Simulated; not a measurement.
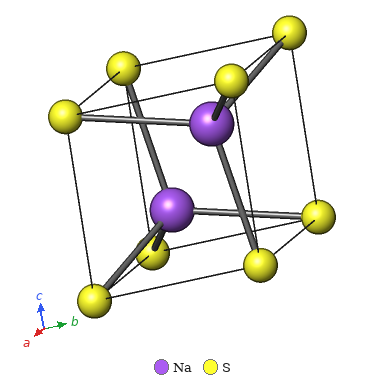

System: Na₂S, space group Fm-3m (No. 225). The picture shows the cell.

Structure:
```yaml
crystal:
  lattice:
    - [0.00000, 3.26300, 3.26300]
    - [3.26300, 0.00000, 3.26300]
    - [3.26300, 3.26300, 0.00000]
  atoms:
    - { symbol: Na, position: [0.25000, 0.25000, 0.25000] }
    - { symbol: Na, position: [0.75000, 0.75000, 0.75000] }
    - { symbol: S, position: [0.00000, 0.00000, 0.00000] }
```

Method: one atom of a crystal moved over a plane, all else fixed, by plane-wave density functional theory with PAW datasets, free energies less that of the undisturbed cell. Level: PBE, no spin polarisation.

| setting | value |
| --- | --- |
| wave cutoff | 420 eV |
| k mesh | 6×6×6 |
| occupations | Gaussian |
| smearing width | 0.05 eV |
| k shift | (0, 0, 0) (mesh steps) |
| start | as given |
| moved atom | 1 |
| direction 1 | (0.7071, 0.7071, 0) (Cartesian unit vector) |
| direction 2 | (0, 0, 1) (Cartesian unit vector) |

Describe the result: the map of the energy change over displacement d2 and displacement d1. The grid: displacement d2 −0.6, −0.3, 0, 0.3, 0.6 Å; displacement d1 −0.6, −0.3, 0, 0.3, 0.6 Å.

At the origin the energy is lower than all eight neighbouring grid points, so a minimum lies at or close to the given structure. The energy change is least, 0.00 eV/cell, at displacement d2 of 0 Å and displacement d1 of 0 Å, and largest, 1.99 eV/cell, at displacement d2 of −0.6 Å and displacement d1 of −0.6 Å (and at equivalent points).

Energy change (eV/cell); rows displacement d1 (Å), columns displacement d2 (Å):
```csv
,-0.6,-0.3,0,0.3,0.6
-0.6,1.99,0.99,0.46,0.32,0.45
-0.3,0.74,0.29,0.10,0.15,0.41
0,0.41,0.10,0.00,0.10,0.41
0.3,0.74,0.29,0.10,0.15,0.41
0.6,1.99,0.99,0.46,0.32,0.45
```

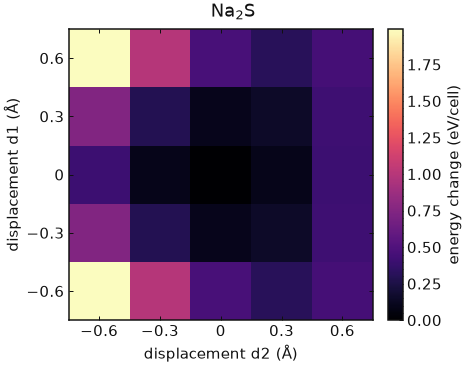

Keep in mind: reference crystal is not relaxed.

Time and hardware: 13 of the runs behind this (PBE single point; inputs of 3 atoms) took 1.4 to 6.5 s of wall time each (median 3.3 s), on one thread of Arm Neoverse V2 or virtual AMD Turin (Zen 5). Launch command: `dft run input.yaml --threads 1 --pin off --max-ram 2560MiB --backend cpu --events-out ev --progress --plain --runs-dir out`. The hosts were shared, so the times are rough. The program was a development build.
